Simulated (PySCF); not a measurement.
# One shape, several levels: H2O3 (trioxidane)

We compute a comparison of 6 runs (B3LYP/STO-6G, r2SCAN/STO-6G, wB97X-V/STO-6G, MP2/STO-6G, UCCSD(T)/STO-6G, FCI/STO-6G) of H2O3 (trioxidane). Input form: a Python script.

The calculation is run with PySCF 2.14.0.

11 further runs of the same task are left out: 3 that didn't finish, 8 set aside as unsound or not needed.

### Step 1. The system as given

H2O3: 5 atoms, total charge 0, spin state singlet. SMILES: `OOO`. The O1–O2 distance was set to 1.668 Å, away from the relaxed value.

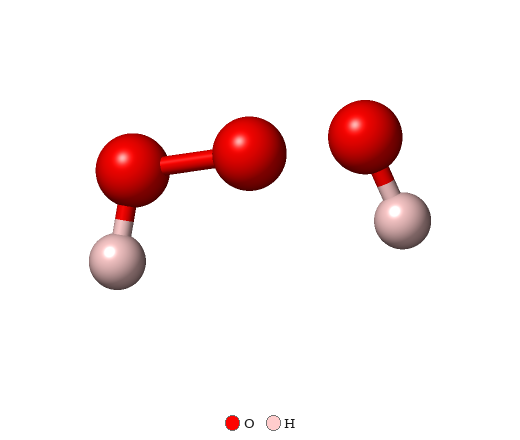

Viewed from a chosen angle; oxygen red, hydrogen pink.

### Step 2. A single-point energy at B3LYP/STO-6G (run 1)

File calc.py:

```python
from pyscf import gto, dft

system = gto.Mole()
system.atom = '''
O       -1.155423      -0.821438      -0.314759
O       -0.127030      -0.049090       0.747210
O        1.176430      -0.056790       0.262120
H       -1.550133      -0.130248      -0.872969
H        1.313340       0.800110      -0.175600
'''
system.max_memory = 1860
system.verbose = 3
system.basis = 'sto-6g'
system.build()

mf = dft.RKS(system)
mf.xc = 'b3lyp'
mf.grids.level = 5
mf.conv_tol = 1e-10
mf.kernel()
if not mf.converged:
    mf = mf.newton().run(mf.mo_coeff, mf.mo_occ)

etot = mf.e_tot
print('E(%s) = %.9f' % ('B3LYP', etot))
```

On the command line:

```console
$ OMP_NUM_THREADS=1 python calc.py
```

What it wrote:

```text
converged SCF energy = -225.713832097106
E(B3LYP) = -225.713832097
```

Wall time 2.6 s (1 thread of Intel Xeon 6975P-C (Granite Rapids), shared host); peak memory 0.19 GiB.

### Step 3. The energy at r2SCAN/STO-6G (run 2)

File input.py:

```python
from pyscf import gto, dft

mol = gto.M(
    atom=[
    ('O', (-1.155423, -0.821438, -0.314759)),
    ('O', (-0.127030, -0.049090, 0.747210)),
    ('O', (1.176430, -0.056790, 0.262120)),
    ('H', (-1.550133, -0.130248, -0.872969)),
    ('H', (1.313340, 0.800110, -0.175600)),
],
    charge=0,
    basis='sto-6g',
    verbose=4,
    max_memory=1860,
    spin=0,
)

myscf = dft.RKS(mol, xc='r2scan')
myscf.grids.level = 5
myscf.conv_tol = 1e-10
myscf.kernel()
if not myscf.converged:
    myscf = myscf.newton().run(myscf.mo_coeff, myscf.mo_occ)

etot = myscf.e_tot
print(f'total energy: {etot:.8f} hartree')
```

On the command line:

```console
$ OMP_NUM_THREADS=1 python input.py
```

What it wrote:

```text
PySCF version 2.14.0

[INPUT] num. atoms = 5
[INPUT] num. electrons = 26
[INPUT] charge = 0
[INPUT] spin (= nelec alpha-beta = 2S) = 0
[INPUT] symmetry False subgroup None
[INPUT] Mole.unit = angstrom
[INPUT] Symbol           X                Y                Z      unit          X                Y                Z       unit  Magmom
[INPUT]  1 O     -1.155423000000  -0.821438000000  -0.314759000000 AA   -2.183433028023  -1.552292848310  -0.594808305242 Bohr   0.0
[INPUT]  2 O     -0.127030000000  -0.049090000000   0.747210000000 AA   -0.240051909603  -0.092766655455   1.412022257536 Bohr   0.0
[INPUT]  3 O      1.176430000000  -0.056790000000   0.262120000000 AA    2.223130504722  -0.107317546614   0.495335011771 Bohr   0.0
[INPUT]  4 H     -1.550133000000  -0.130248000000  -0.872969000000 AA   -2.929326826650  -0.246133048272  -1.649672325235 Bohr   0.0
[INPUT]  5 H      1.313340000000   0.800110000000  -0.175600000000 AA    2.481852908436   1.511988769526  -0.331835907474 Bohr   0.0

nuclear repulsion = 74.0151494479384
number of shells = 11
number of NR pGTOs = 102
number of NR cGTOs = 17
basis = sto-6g
ecp = {}

******** <class 'pyscf.dft.rks.RKS'> ********
method = RKS
initial guess = minao
damping factor = 0
level_shift factor = 0
DIIS = <class 'pyscf.scf.diis.CDIIS'>
diis_start_cycle = 1
diis_space = 8
diis_damp = 0
SCF conv_tol = 1e-10
SCF conv_tol_grad = None
SCF max_cycles = 50
direct_scf = True
direct_scf_tol = 1e-13
XC library pyscf.dft.libxc version 7.0.0
    S. Lehtola, C. Steigemann, M. J.T. Oliveira, and M. A.L. Marques.,  SoftwareX 7, 1–5 (2018)
XC functionals = r2scan
    J. W. Furness, A. D. Kaplan, J. Ning, J. P. Perdew, and J. Sun.,  J. Phys. Chem. Lett. 11, 8208-8215 (2020)
    J. W. Furness, A. D. Kaplan, J. Ning, J. P. Perdew, and J. Sun.,  J. Phys. Chem. Lett. 11, 9248-9248 (2020)
    J. W. Furness, A. D. Kaplan, J. Ning, J. P. Perdew, and J. Sun.,  J. Phys. Chem. Lett. 11, 8208-8215 (2020)
    J. W. Furness, A. D. Kaplan, J. Ning, J. P. Perdew, and J. Sun.,  J. Phys. Chem. Lett. 11, 9248-9248 (2020)
radial grids:
    Treutler-Ahlrichs [JCP 102, 346 (1995); DOI:10.1063/1.469408] (M4) radial grids

becke partition: Becke, JCP 88, 2547 (1988); DOI:10.1063/1.454033
pruning grids: <function nwchem_prune>
grids dens level: 5
symmetrized grids: False
atomic radii adjust function: <function treutler_atomic_radii_adjust>
small_rho_cutoff = 0
Set gradient conv threshold to 1e-05
Initial guess from minao.
tot grids = 176016
init E= -225.857900160278
  HOMO = -0.286850166116825  LUMO = -0.14202627961877  gap/eV = 3.94086
cycle= 1 E= -225.585074427463  delta_E= 0.273  |g|= 0.437  |ddm|= 2.89
  HOMO = 0.0457781370071034  LUMO = 0.113221476862163  gap/eV = 1.83523
cycle= 2 E= -225.287418246413  delta_E= 0.298  |g|= 0.965  |ddm|= 1.95
  HOMO = -0.069454714942652  LUMO = 0.0597951173051847  gap/eV = 3.51707
cycle= 3 E= -225.625812075882  delta_E= -0.338  |g|= 0.275  |ddm|= 1.71
  HOMO = -0.102049550025402  LUMO = 0.0373374647158454  gap/eV = 3.79291
cycle= 4 E= -225.658275089704  delta_E= -0.0325  |g|= 0.0619  |ddm|= 0.512
  HOMO = -0.112732133448237  LUMO = 0.024177795051517  gap/eV = 3.72551
cycle= 5 E= -225.658521378028  delta_E= -0.000246  |g|= 0.0593  |ddm|= 0.166
  HOMO = -0.107631811218355  LUMO = 0.0290894568944229  gap/eV = 3.72038
cycle= 6 E= -225.659713225428  delta_E= -0.00119  |g|= 0.00116  |ddm|= 0.0783
  HOMO = -0.107686937667884  LUMO = 0.0290229854117409  gap/eV = 3.72007
cycle= 7 E= -225.659713845121  delta_E= -6.2e-07  |g|= 0.000273  |ddm|= 0.00268
  HOMO = -0.10769904223282  LUMO = 0.029024342290053  gap/eV = 3.72043
cycle= 8 E= -225.659713871443  delta_E= -2.63e-08  |g|= 3.33e-05  |ddm|= 0.000348
  HOMO = -0.10770048418735  LUMO = 0.0290253995212391  gap/eV = 3.72050
cycle= 9 E= -225.659713871866  delta_E= -4.23e-10  |g|= 6.14e-06  |ddm|= 4.61e-05
  HOMO = -0.107701049049031  LUMO = 0.0290251634277162  gap/eV = 3.72051
cycle= 10 E= -225.659713871879  delta_E= -1.29e-11  |g|= 8.88e-07  |ddm|= 6.88e-06
  HOMO = -0.107701478021274  LUMO = 0.029025112970535  gap/eV = 3.72052
Extra cycle  E= -225.659713871876  delta_E= 3.35e-12  |g|= 3.12e-06  |ddm|= 6.18e-06
converged SCF energy = -225.659713871876
total energy: -225.65971387 hartree
```

Run time: 3.3 s. Hardware: 1 thread of Intel Xeon 6975P-C (Granite Rapids), shared host; peak memory 0.19 GiB.

Run 3 isn't shown in full; the table further down has it.

### Step 4. A single-point energy at MP2/STO-6G (run 4)

File calc.py:

```python
from pyscf import gto, mp

mol = gto.M(
    atom='''
O       -1.155423      -0.821438      -0.314759
O       -0.127030      -0.049090       0.747210
O        1.176430      -0.056790       0.262120
H       -1.550133      -0.130248      -0.872969
H        1.313340       0.800110      -0.175600
''',
    max_memory=1860,
    charge=0,
    spin=0,
    basis='sto-6g',
    verbose=3,
)

calc0 = mol.RHF()
calc0.conv_tol = 1e-10
calc0.kernel()
if not calc0.converged:
    calc0 = calc0.newton().run(calc0.mo_coeff, calc0.mo_occ)

pt = mp.MP2(calc0, frozen=3).run()
e_final = pt.e_tot
print('E(%s) = %.9f' % ('MP2', e_final))
```

On the command line:

```console
$ OMP_NUM_THREADS=1 python calc.py
```

What it wrote:

```text
converged SCF energy = -224.645593110424
E(RMP2) = -224.792475487278  E_corr = -0.146882376854719
E(SCS-RMP2) = -224.80921656837  E_corr = -0.163623457946141
E(MP2) = -224.792475487
```

It took 0.52 s on 1 thread of Intel Xeon 6975P-C (Granite Rapids), shared host; peak memory 0.12 GiB.

Run 5 isn't shown in full; the table further down has it.

### Step 5. The energy at FCI/STO-6G (run 6)

File run.py:

```python
from pyscf import gto, mcscf
from pyscf import fci

molecule = gto.M(
    atom='''
O       -1.155423      -0.821438      -0.314759
O       -0.127030      -0.049090       0.747210
O        1.176430      -0.056790       0.262120
H       -1.550133      -0.130248      -0.872969
H        1.313340       0.800110      -0.175600
''',
    max_memory=1860,
    verbose=3,
    basis='sto-6g',
)

myscf = molecule.RHF()
myscf.conv_tol = 1e-10
myscf.kernel()
if not myscf.converged:
    myscf = myscf.newton().run(myscf.mo_coeff, myscf.mo_occ)

cas = mcscf.CASCI(myscf, myscf.mo_coeff.shape[-1] - 3, (molecule.nelec[0] - 3, molecule.nelec[1] - 3))  # full CI above the frozen core
cas.fcisolver = fci.direct_spin0.FCI(molecule)  # even spin states alone
cas.kernel()
print('<S^2> = %.4f' % cas.fcisolver.spin_square(cas.ci, cas.ncas, cas.nelecas)[0])
etot = cas.e_tot
print(f'total energy: {etot:.8f} hartree')
```

On the command line:

```console
$ OMP_NUM_THREADS=1 python run.py
```

What it wrote:

```text
converged SCF energy = -224.645593110424
CASCI E = -224.851861620115  E(CI) = -92.2925521056297  S^2 = 0.0000000
<S^2> = 0.0000
total energy: -224.85186162 hartree
```

Wall time 9 s (1 thread of Intel Xeon 6975P-C (Granite Rapids), shared host); peak memory 0.34 GiB.

### Step 6. The series

```csv
run,level,nlc grid,integration grid,energy (Eh),dipole moment (D) of the reference,HOMO energy (eV),LUMO energy (eV),wall time
1,B3LYP/STO-6G,–,5,-225.713832,2.77,-4.46,1.64,2.6 s
2,r2SCAN/STO-6G,–,5,-225.659714,2.80,-2.93,0.79,3.3 s
3,wB97X-V/STO-6G,1,5,-225.665825,2.77,-7.41,4.51,19 s
4,MP2/STO-6G,–,–,-224.792475,2.92,-9.64,7.04,0.52 s
5,UCCSD(T)/STO-6G,–,–,-224.849555,2.80,-10.23,9.65,0.78 s
6,FCI/STO-6G,–,–,-224.851862,2.92,-9.64,7.04,9 s
```

### Step 7. Summary of results

```
                                          quantity          value
                               run 6: total energy  -224.85186 Eh
       run 6: dipole moment (Hartree–Fock density)         2.92 D
        run 6: HOMO energy (Hartree–Fock orbitals)       -9.64 eV
        run 6: LUMO energy (Hartree–Fock orbitals)        7.04 eV
      run 6: HOMO–LUMO gap (Hartree–Fock orbitals)       16.69 eV
run 6: correlation energy (3 core orbitals frozen)     -206.3 mEh
```

**Reading.** Against full CI in this basis: MP2 +59.4 mEh; UCCSD(T) +2.3 mEh. Over runs 1, 2, 3 the dipole moment (its size) runs from 2.77 D (B3LYP/STO-6G) to 2.80 D (r2SCAN/STO-6G). Over runs 1, 2, 3 the HOMO–LUMO gap runs from 3.72 eV (r2SCAN/STO-6G) to 11.92 eV (wB97X-V/STO-6G). Totals of different functionals can't be ranked against each other. In runs 1, 2, 3, 4, 5, 6 the basis is minimal, so the values are rough. Spin contamination of the reference: run 5 ⟨S²⟩ = 0.65. Where it is this large, the reference is a mixture of spin states, and values that rest on it are in doubt. All runs together took 35 s, the longest 19 s.
